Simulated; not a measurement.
## TiO2: band-structure calculation

System: TiO2 (C2/m, 12 atoms in the cell).
Method: DFT PBEsol, scalar-relativistic, plane waves, PAW, no spin polarisation.

The structure derives from a Materials Project entry. Figures and captions count atoms from 1; the log counts them from 0 in places.

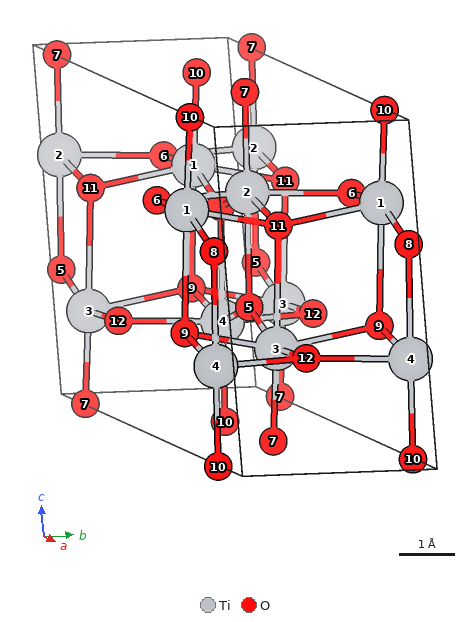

Figure 1. The input geometry (ball-and-stick view of the cell 2 times as large as that of the calculation, set on its symmetry axes, seen slightly off an axis; atoms are numbered from 1 in the order of the input).

## The input
```yaml
crystal:
  lattice:
    - [6.0797192542, -1.8650808174, 0.0001563649]
    - [6.0797192542, 1.8650808174, 0.0001563649]
    - [-1.9050206685, 0.0, 6.2488803716]
  atoms:
    - { symbol: Ti, position: [0.8049204759, 0.8049204759, 0.7163374132] }
    - { symbol: Ti, position: [0.1009281483, 0.1009281483, 0.7085268075] }
    - { symbol: Ti, position: [0.1950795241, 0.1950795241, 0.2836625868] }
    - { symbol: Ti, position: [0.8990718517, 0.8990718517, 0.2914731925] }
    - { symbol: O, position: [0.0582866694, 0.0582866694, 0.3699060495] }
    - { symbol: O, position: [0.6382277393, 0.6382277393, 0.7050674522] }
    - { symbol: O, position: [0.1337835133, 0.1337835133, 0.0034560887] }
    - { symbol: O, position: [0.9417133306, 0.9417133306, 0.6300939505] }
    - { symbol: O, position: [0.7362064198, 0.7362064198, 0.3481832599] }
    - { symbol: O, position: [0.8662164867, 0.8662164867, 0.9965439113] }
    - { symbol: O, position: [0.2637935802, 0.2637935802, 0.6518167401] }
    - { symbol: O, position: [0.3617722607, 0.3617722607, 0.2949325478] }
basis:
  ecutwfc: 420
kpoints:
  mp_grid: { grid: [6, 6, 4] }
  band_path:
    path:
      - [[0.0, 0.0, 0.0], [-0.27571326, 0.27571326, 0.0]]
      - [[-0.72428674, -0.27571326, 0.0], [-0.5, -0.5, 0.0], [0.0, 0.0, 0.0], [-0.5, -0.5, 0.5], [-0.73824186, -0.26175814, 0.5]]
      - [[-0.26175814, 0.26175814, 0.5], [0.0, 0.0, 0.5], [0.0, 0.0, 0.0]]
      - [[-0.5, 0.0, 0.5], [0.0, 0.0, 0.0], [-0.5, 0.0, 0.0]]
    npoints: 10
hamiltonian:
  xc: pbesol
scf:
  occupations: { method: gaussian, width: 0.02 }
  n_extra_bands: 30
output:
  forces: true
  stress: true
  eigenvalues: true
  populations: true
  dos: { projected: true, de: 0.02, nscf_kmesh: { grid: [9, 9, 6] } }
  bader: false
  write_density: true
  write_potential: true
  elf: true
  volumetric_format: npy
```

Hardware: 4 threads of Intel Xeon @ 2.50GHz (Skylake/Cascade Lake), 189 GiB of memory available, shared host.

Launch command:
```bash
dft run input.yaml --threads 4 --pin off --max-ram 10240MiB --backend cpu --events-out ev --progress --plain --runs-dir out
```

## Output
```
scf.n_extra_bands = 30 over 48 filled bands (N_el = 96.0): the run solves 78 bands
Engine: dft, x86_64-unknown-linux-gnu
Pseudopotentials: kind: paw
Pseudopotential: Ti, paw, valence charge 12, recommended cutoff 420 eV (normal), Ti.paw
Pseudopotential: O, paw, valence charge 6, recommended cutoff 420 eV (normal), O.paw
Functional definition: PBEsol
  exchange = pbesol_x
  correlation = pbesol_c
Crystal: 12 atoms, lattice volume = 141.715 Å³
Basis set: ecut = 420 eV, 2773 PW (Γ), exchange–correlation on 90×90×90 points (8 copies of the dense FFT grid, shifted against one another)
Bands: 78, of which v1, the nominal top of the filled ones, is band 48 counted from 1 (47 counted from 0)
Symmetry: 4 space group operations
Space group: C2/m (ITA 12), of the structure as read, at distance tolerance 5.2e-5 Å
k-points: 47 of 144
Non-local potential: Ti, projectors of the file, l = 0: 3, l = 1: 2, l = 2: 3, l = 3: 1
Non-local potential: O, projectors of the file, l = 0: 2, l = 1: 2, l = 2: 1
PAW form: soft (Blöchl's): semilocal exchange-correlation on the pseudo side does not see the compensation charge
PAW frozen core: Ti, regenerated for the run's functional, and the local potential with it (the file was generated under x = pbe(κ = 0.804, μ = 0.2195149727645171), c = pbe(β = 0.06672455060314922))
PAW frozen core: O, regenerated for the run's functional, and the local potential with it (the file was generated under x = pbe(κ = 0.804, μ = 0.2195149727645171), c = pbe(β = 0.06672455060314922))
PAW one-centre angular grid: Ti, 590 points (default); XC on 64 Gauss nodes
PAW one-centre angular grid: O, 110 points (default); XC on 64 Gauss nodes
Initial density: superposition of atomic densities (neutral atoms: chi_scale 0, normalization atom), corrected by the library's trained network
Initial wavefunctions: pseudopotential atomic-orbital guess
Functional: x = pbesol(κ = 0.804, μ = 0.12345679012345678), c = pbesol(β = 0.046)
SCF iter   1: F=—  HF=-14399.540066 eV  |F-HF|=—  |Δ(HF+E_count)|=         —  Δρ=1.90e-2  dr2=4.41e-1  ethr=1.77e-3  ⟨swp⟩=5.8  Hψ=14042  notcnv=0  defer=647
preconditioner: auto → Resta (q_TF=auto, 2.557 Å⁻¹)  ε∞=4.5  [insulator: Δε(μ)=2.625 eV  Ē_g=13.368 eV  σ=0.020 eV  W_gap=1.00  n_scr=40 (ndim 8)  ℏωp=25.0 eV  f_vac=0.126  D(μ)=0.00/eV (n_scr^D=0)  ε∞_Penn≈4.5]
SCF iter   2: F=—  HF=-14399.478776 eV  |F-HF|=—  |Δ(HF+E_count)|=   6.13e-2  Δρ=1.09e-2  dr2=1.53e-1  ethr=4.59e-4  ⟨swp⟩=2.8  Hψ=5843  notcnv=0  defer=1097
SCF iter   3: F=—  HF=-14399.450980 eV  |F-HF|=—  |Δ(HF+E_count)|=   2.78e-2  Δρ=2.67e-3  dr2=6.86e-3  ethr=1.59e-4  ⟨swp⟩=2.0  Hψ=4011  notcnv=0  defer=1097
SCF iter   4: F=—  HF=-14399.449895 eV  |F-HF|=—  |Δ(HF+E_count)|=   1.08e-3  Δρ=8.31e-4  dr2=7.87e-4  ethr=7.15e-6  ⟨swp⟩=2.1  Hψ=5000  notcnv=0  defer=1097
SCF iter   5: F=—  HF=-14399.449861 eV  |F-HF|=—  |Δ(HF+E_count)|=   3.45e-5  Δρ=3.66e-4  dr2=1.59e-4  ethr=8.19e-7  ⟨swp⟩=2.0  Hψ=3860  notcnv=0  defer=1097
SCF iter   6: F=—  HF=-14399.449892 eV  |F-HF|=—  |Δ(HF+E_count)|=   3.13e-5  Δρ=1.08e-4  dr2=1.75e-5  ethr=1.66e-7  ⟨swp⟩=2.0  Hψ=3600  notcnv=0  defer=1097
SCF iter   7: F=—  HF=-14399.450048 eV  |F-HF|=—  |Δ(HF+E_count)|=   1.56e-4  Δρ=5.75e-5  dr2=5.71e-6  ethr=1.82e-8  ⟨swp⟩=2.0  Hψ=4286  notcnv=0  defer=1097
SCF iter   8: F=—  HF=-14399.450052 eV  |F-HF|=—  |Δ(HF+E_count)|=   3.66e-6  Δρ=2.37e-5  dr2=1.10e-6  ethr=5.95e-9  ⟨swp⟩=2.0  Hψ=3740  notcnv=0  defer=1097
SCF iter   9: F=—  HF=-14399.450052 eV  |F-HF|=—  |Δ(HF+E_count)|=   7.67e-7  Δρ=7.97e-6  dr2=1.48e-7  ethr=1.15e-9  ⟨swp⟩=2.0  Hψ=3697  notcnv=0  defer=1097
SCF iter  10: F=-14399.450053 eV  HF=-14399.450053 eV  |F-HF|=2.65e-8  |Δ(HF+E_count)|=   2.19e-7  Δρ=6.83e-6  dr2=9.45e-8  ethr=1.04e-10  ⟨swp⟩=16.3  Hψ=25588  notcnv=0
SCF 1 converged in 10 iterations: F = -14399.450053 eV  dr2 = 9.45e-8
  greatest PAW one-centre occupation: 0.999 electrons in one spin orbital (limit 2), on the Ti atom at site 3 (counted from 0), in its partial waves of l = 0
```

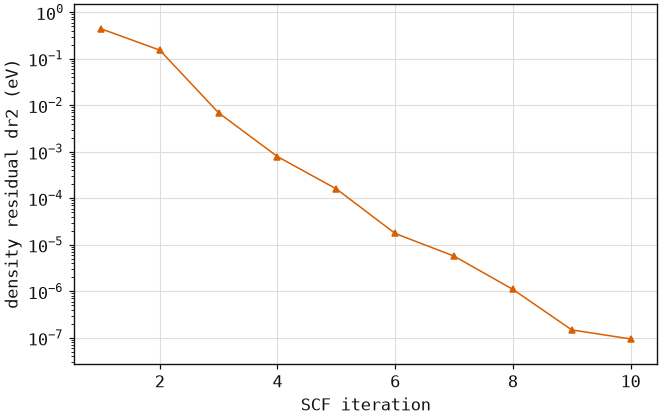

Figure 2. Convergence of the self-consistent field: density residual dr2 against the SCF iteration. The residual falls at every step.

```
NSCF: frozen V_eff on 94 k-points
NSCF: frozen V_eff on 140 k-points
SCF converged after 10 iterations
Free energy (F): -14399.450053 eV
Harris-Foulkes:  -14399.450053 eV  (|F-HF|=2.65e-8)
Internal energy: -14399.450053 eV  (E = F + TS)
E sigma→0 (E₀):  -14399.450053 eV
Fermi energy:    7.862375 eV
--- Per-component energies (eV) ---
  E_band       = -963.393119
  E_kinetic    = 2489.938345
  E_local      = -7901.909489  (includes V_loc(G=0)·N_el)
  E_nonlocal   = 402.224613
  E_hartree    = 3118.553359
  E_xc         = -973.155416
  E_vxc        = -1238.578912  (∫ρ·V_xc dr)
  E_paw        = -5299.089209  (= ΣΔE_a)
  E_vpaw       = -952.191688  (= ΣTr[D̂ρ^β])
  E_aug_tail   = 0.020049  (compensation charges beyond the density's cutoff)
  E_ewald      = -6236.872145
  E_core_change = 0.839841  (= ΣΔE_core)
  E_smearing   = -0.000000  (= −TS)
  E_closure    = -0.000000  (closes the sum)
  Σ components = -14399.450053   (vs F -14399.450053, Δ=0.00e0)
--- Forces (eV/Å), atoms counted from 1 ---
  atom   1  Ti     0.00195919     0.00000000    -0.00042531
  atom   2  Ti    -0.00168116    -0.00000000    -0.00148595
  atom   3  Ti    -0.00195919    -0.00000000     0.00042531
  atom   4  Ti     0.00168116     0.00000000     0.00148595
  atom   5  O     -0.00027322    -0.00000000    -0.00024633
  atom   6  O      0.00017215     0.00000000     0.00109887
  atom   7  O      0.00038084     0.00000000    -0.00115812
  atom   8  O      0.00027322     0.00000000     0.00024633
  atom   9  O      0.00039019     0.00000000    -0.00003227
  atom  10  O     -0.00038084    -0.00000000     0.00115812
  atom  11  O     -0.00039019    -0.00000000     0.00003227
  atom  12  O     -0.00017215    -0.00000000    -0.00109887
  max |Σ_I F_I| component: 4.34e-19 eV/Å
--- Stress (GPa, compression-positive) ---
       -0.009517       0.000000      -0.002295
        0.000000      -0.008816       0.000000
       -0.002295       0.000000      -0.011512
  P = ⅓ Tr σ = -0.0099 GPa (-0.099 kbar)
--- Band table (eV; the first three rows and the last of 47) ---
  k-point 0: bands = ["-49.2686", "-49.2538", "-49.1616", "-49.1540", "-25.8494", "-25.7947", "-25.7660", "-25.6668", "-25.6200", "-25.6185", "-25.6028", "-25.5684", "-25.5150", "-25.5146", "-25.4975", "-25.4960", "-11.0048", "-10.2470", "-9.8416", "-9.6851", "-9.5989", "-9.5004", "-9.2026", "-9.1029", "2.1579", "2.2036", "2.4489", "2.5190", "2.9214", "3.1731", "3.1836", "3.3183", "3.5422", "3.9112", "4.4097", "4.4700", "4.5629", "5.0685", "5.0692", "5.1297", "5.1612", "5.2219", "5.5446", "5.6078", "5.6749", "5.7155", "6.1145", "6.2613", "9.2733", "9.6471", "9.8859", "9.9154", "9.9415", "10.4143", "11.0008", "11.1664", "11.2482", "11.3452", "11.4973", "11.7485", "11.8098", "12.3449", "12.6886", "12.8462", "12.9971", "13.1466", "13.1854", "13.4739", "13.9498", "17.5570", "17.6269", "18.3130", "18.6071", "20.5471", "20.6165", "22.2544", "22.3808", "23.0445"]
  k-point 1: bands = ["-49.2683", "-49.2540", "-49.1620", "-49.1538", "-25.8460", "-25.7952", "-25.7469", "-25.6682", "-25.6205", "-25.6175", "-25.6037", "-25.5892", "-25.5168", "-25.5165", "-25.4953", "-25.4950", "-10.9538", "-10.2672", "-9.8880", "-9.6928", "-9.5687", "-9.4969", "-9.2289", "-9.0932", "2.1424", "2.2058", "2.4080", "2.4414", "3.0504", "3.1698", "3.2135", "3.4757", "3.5988", "3.6567", "4.4611", "4.6340", "4.6856", "4.8827", "4.9432", "5.1199", "5.2907", "5.3050", "5.4256", "5.5633", "5.7154", "5.8077", "6.0473", "6.1052", "9.3258", "9.6918", "9.8571", "9.9122", "10.0063", "10.3614", "10.8692", "11.1491", "11.1509", "11.3491", "11.6505", "11.7386", "11.9449", "11.9748", "12.6888", "12.7749", "12.8813", "13.0274", "13.6542", "13.8593", "14.0539", "16.5951", "17.6881", "18.4353", "19.2157", "20.3447", "21.2840", "21.5941", "22.5111", "22.7780"]
  k-point 2: bands = ["-49.2679", "-49.2543", "-49.1623", "-49.1536", "-25.8463", "-25.7952", "-25.6982", "-25.6677", "-25.6595", "-25.6208", "-25.6169", "-25.5833", "-25.5186", "-25.5179", "-25.4940", "-25.4933", "-10.8967", "-10.2932", "-9.9240", "-9.7041", "-9.5484", "-9.4932", "-9.2523", "-9.0839", "2.0978", "2.1984", "2.3711", "2.4341", "3.1133", "3.1668", "3.2583", "3.4376", "3.8297", "3.8732", "4.1362", "4.5041", "4.7383", "4.8411", "4.8922", "5.1205", "5.2088", "5.4684", "5.5032", "5.7061", "5.7527", "5.8299", "5.8380", "6.0225", "9.4010", "9.6740", "9.8333", "9.9821", "10.0013", "10.2754", "10.9385", "10.9593", "11.1297", "11.3413", "11.5712", "11.7176", "11.7587", "12.2185", "12.6711", "12.7690", "12.8467", "12.9168", "13.8922", "14.0050", "14.6832", "15.6894", "17.6569", "18.3390", "20.1950", "20.2109", "21.0264", "21.8880", "22.0236", "22.3140"]
  k-point 46: bands = ["-49.2665", "-49.2548", "-49.1626", "-49.1542", "-25.8081", "-25.7409", "-25.7042", "-25.6711", "-25.6394", "-25.6275", "-25.6145", "-25.6131", "-25.5550", "-25.5343", "-25.5176", "-25.4912", "-10.6873", "-10.3531", "-9.8099", "-9.8082", "-9.7159", "-9.4877", "-9.1893", "-9.1714", "2.2878", "2.3468", "2.4777", "2.5903", "2.7331", "2.9817", "3.0150", "3.6842", "3.7954", "3.9161", "4.4129", "4.4491", "4.6831", "4.6872", "4.9759", "5.2184", "5.2219", "5.2311", "5.2995", "5.3282", "5.5492", "6.0809", "6.2256", "6.2655", "9.5507", "9.6832", "9.8200", "9.9820", "10.0378", "10.1254", "10.8589", "11.1208", "11.1699", "11.1953", "11.7228", "11.8462", "11.8755", "11.8881", "12.0175", "12.2249", "13.1285", "13.3782", "14.0518", "14.1990", "15.1678", "15.7300", "16.7049", "18.3119", "19.5744", "20.7745", "21.4475", "21.6072", "22.1448", "22.4125"]
--- Löwdin populations: 12 sites ---
  site symbol       q [e]
     0     Ti     10.6949
     1     Ti     10.6800
     2     Ti     10.6949
     3     Ti     10.6800
     4      O      6.6220
     5      O      6.6308
     6      O      6.5260
     7      O      6.6220
     8      O      6.6821
     9      O      6.5260
    10      O      6.6821
    11      O      6.6308
  spilling = 0.003422 (of n_electrons = 96.000000)
```

## File populations.tsv
```
# site	symbol	l	j	q
# orbitals = lowdin
# n_electrons = 96.000000
# spilling = 0.003422
0	Ti	0_3S	-	1.930277
0	Ti	0_4S	-	0.434880
0	Ti	1_3P	-	5.981256
0	Ti	2_3D	-	2.348513
1	Ti	0_3S	-	1.930009
1	Ti	0_4S	-	0.435902
1	Ti	1_3P	-	5.982968
1	Ti	2_3D	-	2.331081
2	Ti	0_3S	-	1.930277
2	Ti	0_4S	-	0.434880
2	Ti	1_3P	-	5.981256
2	Ti	2_3D	-	2.348513
3	Ti	0_3S	-	1.930009
3	Ti	0_4S	-	0.435902
3	Ti	1_3P	-	5.982968
3	Ti	2_3D	-	2.331081
4	O	0_2S	-	1.743607
4	O	1_2P	-	4.878368
5	O	0_2S	-	1.746648
5	O	1_2P	-	4.884154
6	O	0_2S	-	1.749342
6	O	1_2P	-	4.776629
7	O	0_2S	-	1.743607
7	O	1_2P	-	4.878368
8	O	0_2S	-	1.746473
8	O	1_2P	-	4.935646
9	O	0_2S	-	1.749342
9	O	1_2P	-	4.776629
10	O	0_2S	-	1.746473
10	O	1_2P	-	4.935646
11	O	0_2S	-	1.746648
11	O	1_2P	-	4.884154
```

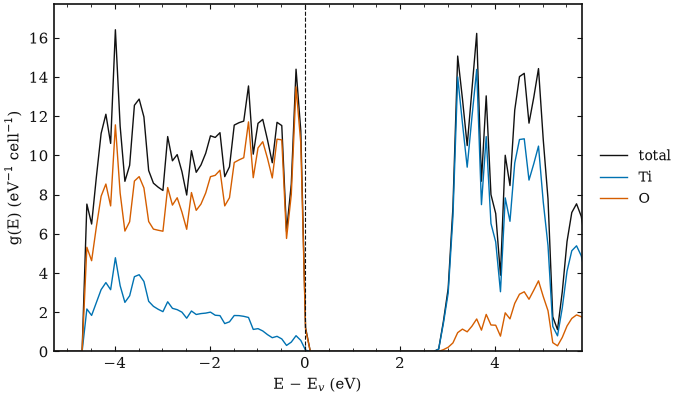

Figure 3. Density of states (projected on Löwdin-orthogonalised atomic shells), with energies from the valence-band top. There is a gap of 2.82 eV on the k-point mesh.

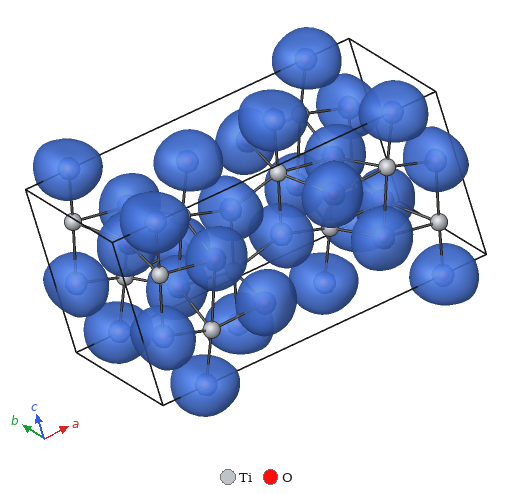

Figure 4. Isosurface of the electron localisation function at 0.65 (blue), seen at an oblique angle. Only the valence region is drawn (cores and ρ < 0.01 e/Å³ removed). Sticks mark near contacts. The outline is the cell set on symmetry axes. Values along the shortest contacts: Ti–O (1.76 Å): the ELF is about 0.25 at the midpoint. Ti–O (1.85 Å): the ELF is about 0.25 at the midpoint. In a PAW calculation such maps are meaningful between the atoms, not at the nuclei.

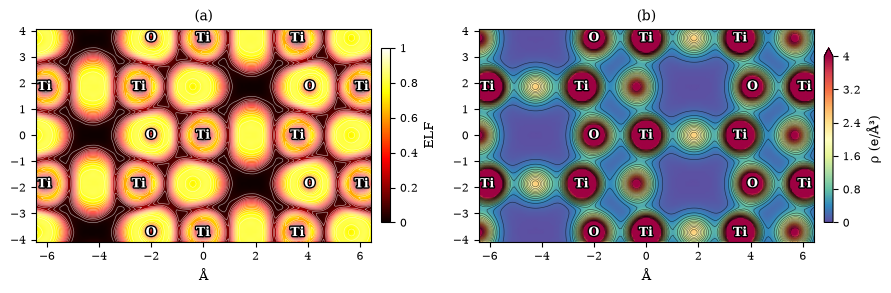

Figure 5. (a) electron localisation function; (b) valence charge density (pseudo) on the (001) plane of the conventional cell. Atoms in the plane: Ti and O. Ti–O (1.92 Å): ρ is about 0.77 e/Å³ halfway; the ELF is about 0.25 at the midpoint. Ti–O (2.01 Å): ρ at the midpoint is about 0.63 e/Å³; the ELF is about 0.20 at the midpoint. Away from the nuclei the density in this plane falls to 0.01 e/Å³ at its lowest. The strong features right at Ti lie inside the PAW spheres (semicore, d or f shells) and say nothing about bonding.

## Summary

```csv
quantity,value
outcome,converged
space group (tolerance 0.01 Å),C2/m (12)
electrons treated,96
free energy,−14399.4501 eV
Fermi energy,7.862 eV
gap on the k-point mesh,2.82 eV
gap on the band path,2.81 eV
pressure,−0.01 GPa
largest force (length of the vector),0.002 eV/Å
wall time,68 s (CPU time 4.2 min)
peak memory,1.2 GiB
```
